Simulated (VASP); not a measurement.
## Ag3Sb (Dyscrasite): the relaxed cell at several levels

Which functional gives the lattice of Ag3Sb (Dyscrasite) as experiment finds it, and is a dearer one worth its cost? The levels: PBEsol, LDA, PBE, r2SCAN and PBEsol + D3(BJ). LASPH is on for some levels and off for others; the table marks which. The start is a cell from a database of measured crystal structures.

Program: VASP 6.6.1. Level of theory: PBEsol; plane waves and PAW (Ag, Sb), in the first sound run; inputs show where later runs differ. Results are calculated unless marked as measured.

## 1. Set-up

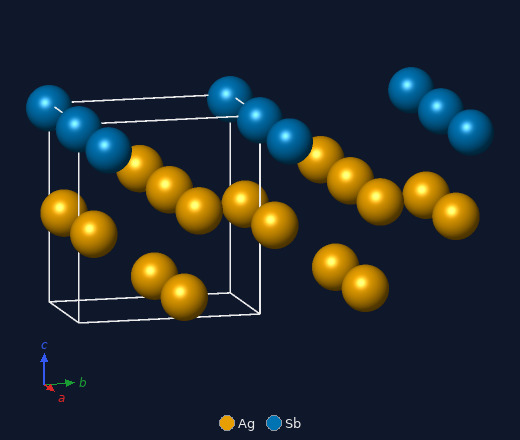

The starting structure, seen slightly off an axis (silver orange, antimony blue). 2×2×1 cells are drawn. Some periodic images of atoms are drawn too.

## 2. Relaxation with PBEsol

The start need not lie at this functional's minimum. ISIF = 3 frees volume, shape and positions, and EDIFFG sets the threshold on forces and stress at which the search stops. PBEsol restores the gradient expansion of exchange and is tuned for the cells of solids.

INCAR reads:

```
SYSTEM = Ag3Sb
PREC = Accurate
ENCUT = 520
EDIFF = 1E-06
NELM = 100
ISMEAR = -1
SIGMA = 0.05
LREAL = .FALSE.
ALGO = Normal
GGA = PS
NBANDS = 25
LORBIT = 11
LWAVE = .FALSE.
LCHARG = .FALSE.
KPAR = 2
IBRION = 2
NSW = 60
ISIF = 3
EDIFFG = -0.01
```

POSCAR reads:

```
Ag3Sb
1.0
    3.0080000000      0.0000000000      0.0000000000
    0.0000000000      4.8280000000      0.0000000000
    0.0000000000      0.0000000000      5.2140000000
Ag Sb
3 1
Direct
    0.5000000000      0.0000000000      0.5000000000
    0.0000000000      0.5000000000      0.6480800000
    0.5000000000      0.5000000000      0.1601600000
    0.0000000000      0.0000000000      0.9751200000
```

KPOINTS reads:

```
Automatic mesh
0
Gamma
6 4 4
0 0 0
```

PAW data sets: Ag and Sb (PBE family, release 64).

Command:

```console
$ mpirun -np 2 vasp_std
```

The log of the run:

```text
[banner, memory and clock lines left out]
running    2 mpi-ranks, on    1 nodes
 distrk:  each k-point on    1 cores,    2 groups
 distr:  one band on    1 cores,    1 groups

 POSCAR found type information on POSCAR AgSb
 POSCAR found :  2 types and       4 ions
|                                                                             |
|               ----> ADVICE to this user running VASP <----                  |
|                                                                             |
|     You enforced a specific xc type in the INCAR file but a different       |
|     [... a line on the potential file left out ...]
|     I HOPE YOU KNOW WHAT YOU ARE DOING!                                     |
|                                                                             |

 LDA part: xc-table for (Slater+PW92), standard interpolation
 POSCAR, INCAR and KPOINTS ok, starting setup
 FFT: planning ... GRIDC
 FFT: planning ... GRID_SOFT
 FFT: planning ... GRID
 WAVECAR not read
 entering main loop
       N       E                     dE             d eps       ncg     rms          rms(c)
DAV:   1     0.226781131504E+03    0.22678E+03   -0.18326E+04  1800   0.142E+03
DAV:   2    -0.973180507041E+01   -0.23651E+03   -0.22961E+03  1938   0.309E+02
DAV:   3    -0.152731703122E+02   -0.55414E+01   -0.54796E+01  2097   0.508E+01
DAV:   4    -0.153075192786E+02   -0.34349E-01   -0.34317E-01  1938   0.391E+00
DAV:   5    -0.153078410029E+02   -0.32172E-03   -0.32170E-03  2169   0.424E-01    0.935E+00
DAV:   6    -0.142268336735E+02    0.10810E+01   -0.46105E+00  1936   0.198E+01    0.635E+00
DAV:   7    -0.141970825561E+02    0.29751E-01   -0.13361E-01  1868   0.262E+00    0.368E+00
DAV:   8    -0.141814882316E+02    0.15594E-01   -0.25233E-02  1918   0.695E-01    0.185E-01
DAV:   9    -0.141804955568E+02    0.99267E-03   -0.29910E-03  1865   0.385E-01    0.139E-01
DAV:  10    -0.141804379859E+02    0.57571E-04   -0.46768E-04  1979   0.142E-01    0.414E-02
DAV:  11    -0.141804374260E+02    0.55993E-06   -0.18064E-05  2032   0.501E-02    0.126E-02
DAV:  12    -0.141804382306E+02   -0.80462E-06   -0.34722E-06  1587   0.138E-02
   1 F= -.14180438E+02 E0= -.14172841E+02  d E =-.141804E+02
 curvature:   0.00 expect dE= 0.000E+00 dE for cont linesearch  0.000E+00
 trial: gam= 0.00000 g(F)=  0.136E-01 g(S)=  0.120E-01 ort = 0.000E+00 (trialstep = 0.100E+01)
 search vector abs. value=  0.255E-01
 bond charge predicted
       N       E                     dE             d eps       ncg     rms          rms(c)
DAV:   1    -0.142320172825E+02   -0.51580E-01   -0.46988E+00  1841   0.128E+01    0.982E-01
DAV:   2    -0.142108637558E+02    0.21154E-01   -0.53641E-02  1974   0.198E+00    0.522E-01
DAV:   3    -0.142016369552E+02    0.92268E-02   -0.90687E-03  1911   0.781E-01    0.149E-01
DAV:   4    -0.142011470292E+02    0.48993E-03   -0.11789E-03  2019   0.251E-01    0.103E-01
DAV:   5    -0.142011521134E+02   -0.50842E-05   -0.36885E-05  1922   0.548E-02    0.318E-02
DAV:   6    -0.142011513510E+02    0.76233E-06   -0.78360E-06  1961   0.342E-02
   2 F= -.14201151E+02 E0= -.14193469E+02  d E =-.207131E-01
[... from here on, the cycles between the ionic steps are left out ...]
   3 F= -.14214542E+02 E0= -.14206778E+02  d E =-.341034E-01
   4 F= -.14214807E+02 E0= -.14207075E+02  d E =-.343687E-01
   5 F= -.14214799E+02 E0= -.14207075E+02  d E =-.343608E-01
   6 F= -.14215114E+02 E0= -.14207486E+02  d E =-.314995E-03
   7 F= -.14215114E+02 E0= -.14207483E+02  d E =-.315420E-03
   8 F= -.14215386E+02 E0= -.14207912E+02  d E =-.271318E-03
   9 F= -.14215401E+02 E0= -.14207961E+02  d E =-.286205E-03
  10 F= -.14215401E+02 E0= -.14207969E+02  d E =-.286981E-03
  11 F= -.14215400E+02 E0= -.14207980E+02  d E =-.285800E-03
  12 F= -.14215401E+02 E0= -.14207978E+02  d E =-.286709E-03
  13 F= -.14215402E+02 E0= -.14207974E+02  d E =-.287191E-03
  14 F= -.14215470E+02 E0= -.14208062E+02  d E =-.681355E-04
 ZBRENT: can't locate minimum, use default step
 trial-energy change:   -0.000068  1 .order   -0.000068   -0.000077   -0.000059
 step:   5.6560(harm=  6.1087)  dis= 0.00528  next Energy=   -14.215567 (dE=-0.166E-03)
 bond charge predicted
       N       E                     dE             d eps       ncg     rms          rms(c)
DAV:   1    -0.142158034664E+02   -0.33376E-03   -0.31554E-01  1807   0.304E+00    0.125E-01
DAV:   2    -0.142156444875E+02    0.15898E-03   -0.25580E-03  2055   0.438E-01    0.583E-02
DAV:   3    -0.142155649181E+02    0.79569E-04   -0.91148E-05  1942   0.725E-02    0.276E-02
DAV:   4    -0.142155423547E+02    0.22563E-04   -0.37016E-05  1921   0.475E-02    0.104E-02
DAV:   5    -0.142155425025E+02   -0.14786E-06   -0.24651E-06  1497   0.135E-02
  15 F= -.14215543E+02 E0= -.14208188E+02  d E =-.140866E-03
 curvature:  -4.16 expect dE=-0.908E-04 dE for cont linesearch -0.112E-05
 trial: gam= 0.36739 g(F)=  0.700E-05 g(S)=  0.148E-04 ort =-0.448E-05 (trialstep = 0.226E+01)
 search vector abs. value=  0.286E-04
 reached required accuracy - stopping structural energy minimisation
```

Wall time 75 s (2 MPI ranks of Intel Xeon 6975P-C (Granite Rapids), shared host); peak memory 0.42 GiB.

The logs omit lines about the potential files and the build; timing stands in the text.

From OUTCAR (step 2):

```text
ion  position               nearest neighbor table
   1  0.500  0.000  0.500-   4 2.90   4 2.90   2 2.95   2 2.95   2 2.95   2 2.95   3 2.99   3 2.99
                             4 3.12   4 3.12
   2  0.000  0.500  0.648-   1 2.95   1 2.95   1 2.95   1 2.95   3 2.96   3 2.96   4 2.96   4 2.96
                             3 3.06   3 3.06
   3  0.500  0.500  0.160-   2 2.96   2 2.96   1 2.99   1 2.99   4 3.00   4 3.00   4 3.00   4 3.00
                             2 3.06   2 3.06
   4  0.000  0.000  0.975-   1 2.90   1 2.90   2 2.96   2 2.96   3 3.00   3 3.00   3 3.00   3 3.00
                             1 3.12   1 3.12

  LATTYP: Found a simple orthorhombic cell.
 ALAT       =     3.0080000000
 B/A-ratio  =     1.6050531915
 C/A-ratio  =     1.7333776596

 Subroutine GETGRP returns: Found  4 space group operations
 (whereof  4 operations were pure point group operations)

The static configuration has the point symmetry C_2v.

 Found     36 irreducible k-points:

   k-points           NKPTS =     36   k-points in BZ     NKDIM =     36   number of bands    NBANDS=     25

   dimension x,y,z NGX =    24 NGY =   36 NGZ =   40
   dimension x,y,z NGXF=    48 NGYF=   72 NGZF=   80

   ENCUT  =  520.0 eV  38.22 Ry    6.18 a.u.   5.59  8.98  9.69*2*pi/ulx,y,z

   NELECT =      38.0000    total number of electrons

 k-points in reciprocal lattice and weights: Automatic mesh
   0.00000000  0.00000000  0.00000000       0.010
   0.16666667  0.00000000  0.00000000       0.021
   0.33333333  0.00000000  0.00000000       0.021
   0.50000000  0.00000000  0.00000000       0.010
   0.00000000  0.25000000  0.00000000       0.021
   0.16666667  0.25000000  0.00000000       0.042
   0.33333333  0.25000000  0.00000000       0.042
   0.50000000  0.25000000  0.00000000       0.021
   0.00000000  0.50000000  0.00000000       0.010
[...]
0.33333333  0.50000000  0.50000000       0.021
   0.50000000  0.50000000  0.50000000       0.010

 average (electrostatic) potential at core
       1 -70.3625       2 -70.1785       3 -70.3420       4 -83.9257

 E-fermi :   8.9113

 k-point     1 :       0.0000    0.0000    0.0000
  band No.  band energies     occupation
    ...
     15       5.6124      2.00000
     16       5.6569      2.00000
     17       5.8799      2.00000
     18       6.1624      2.00000
     19       6.9980      2.00000
     20       9.3296      0.00046
     21      12.7407      0.00000
     22      13.2100      0.00000
     23      13.3732      0.00000
     24      15.3718      0.00000
    ...

 k-point     2 :       0.1667    0.0000    0.0000
  band No.  band energies     occupation
    ...
     15       5.1795      2.00000
     16       5.2006      2.00000
     17       6.5811      2.00000
     18       7.0408      2.00000
     19       7.2467      2.00000
     20       9.6937      0.00000
     21      10.0804      0.00000
     22      13.8773      0.00000
     23      13.9260      0.00000
     24      15.6636      0.00000
    ...

 k-point     3 :       0.3333    0.0000    0.0000
  band No.  band energies     occupation
    ...
     16       5.2305      2.00000
     17       6.4383      2.00000
     18       8.1102      2.00000
     19       8.4669      1.99972
     20       8.8108      1.76346
     21      10.8735      0.00000
     22      13.5061      0.00000
     23      13.9672      0.00000
     24      14.2934      0.00000
     25      15.5693      0.00000

  Total        0.0252249      0.0164711      0.0179071      0.0000000      0.0000000      0.0000000
  in kB        0.5372011      0.3507762      0.3813588      0.0000000      0.0000000      0.0000000
  external PRESSURE =       0.4231120 kB  Pullay stress =       0.0000000 kB

  energy-cutoff  :      520.00
  volume of cell :       75.23
      direct lattice vectors                 reciprocal lattice vectors
     3.085242902  0.000000000  0.000000000     0.324123588  0.000000000  0.000000000
     0.000000000  4.769094042  0.000000000     0.000000000  0.209683431  0.000000000
     0.000000000  0.000000000  5.113018155     0.000000000  0.000000000  0.195579200

 POSITION                                       TOTAL-FORCE (eV/Angst)
 -----------------------------------------------------------------------------------
      1.54262      0.00000      2.51673         0.000000      0.000000      0.008734
      0.00000      2.38455      3.28785         0.000000      0.000000     -0.007725
      1.54262      2.38455      0.83533         0.000000      0.000000      0.001561
      0.00000      0.00000      5.03495         0.000000      0.000000     -0.002570
 -----------------------------------------------------------------------------------
    total drift:                                0.000000      0.000000     -0.000335

  FREE ENERGIE OF THE ION-ELECTRON SYSTEM (eV)
  ---------------------------------------------------
  free  energy   TOTEN  =       -14.2155425025 eV

  energy  without entropy=      -14.2008339334  energy(sigma->0) =      -14.20818822

 reached required accuracy - stopping structural energy minimisation

 total charge
# of ion       s       p       d       tot
------------------------------------------
    1        0.391   0.308   9.163   9.862
    2        0.401   0.293   9.145   9.839
    3        0.402   0.299   9.158   9.859
    4        1.216   1.122   0.055   2.393
--------------------------------------------------
tot          2.410   2.022  27.521  31.953

[... 3 further parts left out ...]
```

CONTCAR:

```
Ag3Sb
   1.00000000000000
     3.0852429024895685    0.0000000000000000    0.0000000000000000
     0.0000000000000000    4.7690940419826244    0.0000000000000000
     0.0000000000000000    0.0000000000000000    5.1130181546617965
  Ag              Sb
     3     1
Direct
     0.5000000000000000    0.0000000000000000    0.4922192260850011
     0.0000000000000000    0.5000000000000000    0.6430355497642148
     0.5000000000000000    0.5000000000000000    0.1633732607009737
     0.0000000000000000    0.0000000000000000    0.9847319634498050
```

The k-mesh is coarse for a metal. The PAW data sets were made with PBE, which is usual practice but a small mismatch for other functionals. The run keeps the 4 symmetry operations of its start, so it cannot find a distortion of lower symmetry.

The steps of the relaxation:

```csv
step,energy less that of the first step (eV),largest force (eV/Å),pressure (GPa),volume (Å³)
1,0.0000,0.3307,-0.14,75.72
2,-0.0207,0.2078,-0.15,75.53
3,-0.0341,0.0376,0.22,75.13
4,-0.0344,0.0173,0.16,75.18
5,-0.0344,0.0221,0.15,75.19
6,-0.0347,0.0178,-0.17,75.44
7,-0.0347,0.0181,-0.16,75.43
8,-0.0349,0.0238,-0.04,75.32
9,-0.0350,0.0271,0.01,75.29
10,-0.0350,0.0277,0.01,75.29
11,-0.0350,0.0291,0.01,75.28
12,-0.0350,0.0288,0.01,75.28
13,-0.0350,0.0283,0.01,75.29
14,-0.0350,0.0209,0.02,75.27
15,-0.0351,0.0087,0.04,75.23
```

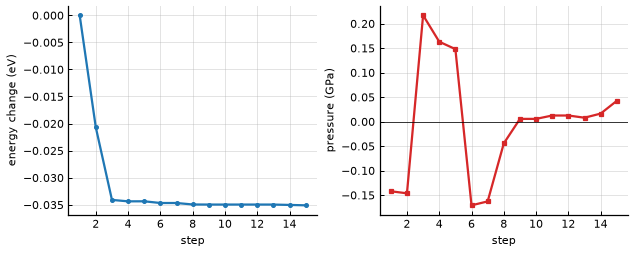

Energy and pressure along the relaxation.

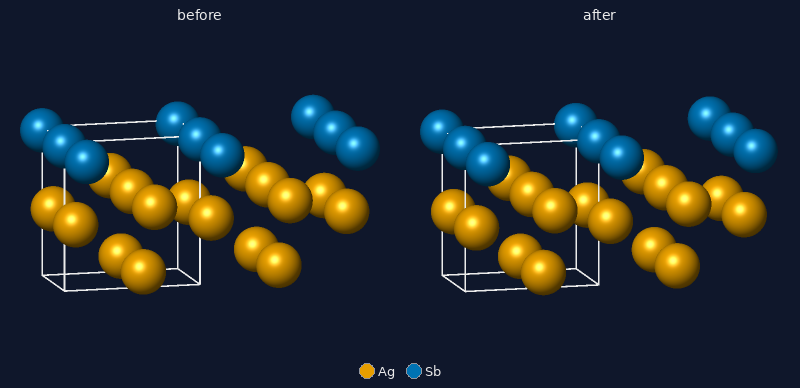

The structure before and after the relaxation, drawn at the same scale.

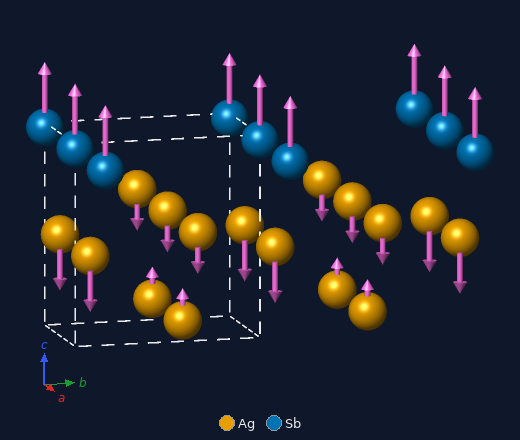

Displacements in the relaxation, exaggerated, measured against the changing cell; the longest in the cell stands for 0.05 Å. 2×2×1 cells are drawn. Some periodic images of atoms are drawn too.

```csv
"conventional cell, symmetrised",before,after,change
a (Å),3.008,3.085,+2.6 %
b (Å),4.828,4.769,-1.2 %
c (Å),5.214,5.113,-1.9 %
volume (Å³/atom),18.93,18.81,-0.6 %
```

The atoms that moved most (Å, as changes of fractional coordinates times the final cell):

```csv
atom,dx,dy,dz,length
Sb4,0.000,0.000,0.049,0.049
Ag1,0.000,0.000,-0.040,0.040
Ag2,0.000,0.000,-0.026,0.026
Ag3,0.000,0.000,0.016,0.016
```

The relaxed structure:

```xyz
4
Lattice="3.0852 0.0000 0.0000 0.0000 4.7691 0.0000 0.0000 0.0000 5.1130" Properties=species:S:1:pos:R:3 pbc="T T T"
Ag    1.5426    0.0000    2.5167
Ag    0.0000    2.3845    3.2879
Ag    1.5426    2.3845    0.8353
Sb    0.0000    0.0000    5.0350
```

This step gave:

```
electrons                       : 38
bands                           : 25
irreducible k-points            : 36
symmetry operations             : 4
free energy (TOTEN)             : -14.22 eV
energy at zero smearing         : -14.21 eV
Fermi energy                    : 8.911 eV
pressure                        : 0.04231 GPa
metallic                        : yes
SCF cycles over all ionic steps : 78
```

It ends with a largest force of 0.009 eV/Å and a pressure of 0.04 GPa. The volume lies -0.6 % from that of the database's start, which holds the thermal and zero-point expansion of its experiment. The conventional cell has a = 3.085, b = 4.769 and c = 5.113 Å.

(Part 1 of 3 ends here.)

[Lines on the potential files, build, host, timing and source positions are cut from VASP's logs without a mark.]

[Logs are printed without paths, hosts, clocks, repeated set-up lines and the standing remarks that a program may print on its own settings, such as how far it seeks lower states.]

[Hosts, paths, dates, database ids (printed as entryN), source tags and the programs' standing remarks are cut or masked in the printed files.]

[A measured line is paired with the nearest computed mode of its activity, which favours agreement.]

[In band tables of VASP the shares of atoms and orbitals are scaled to a sum of 1 inside the atoms' spheres.]
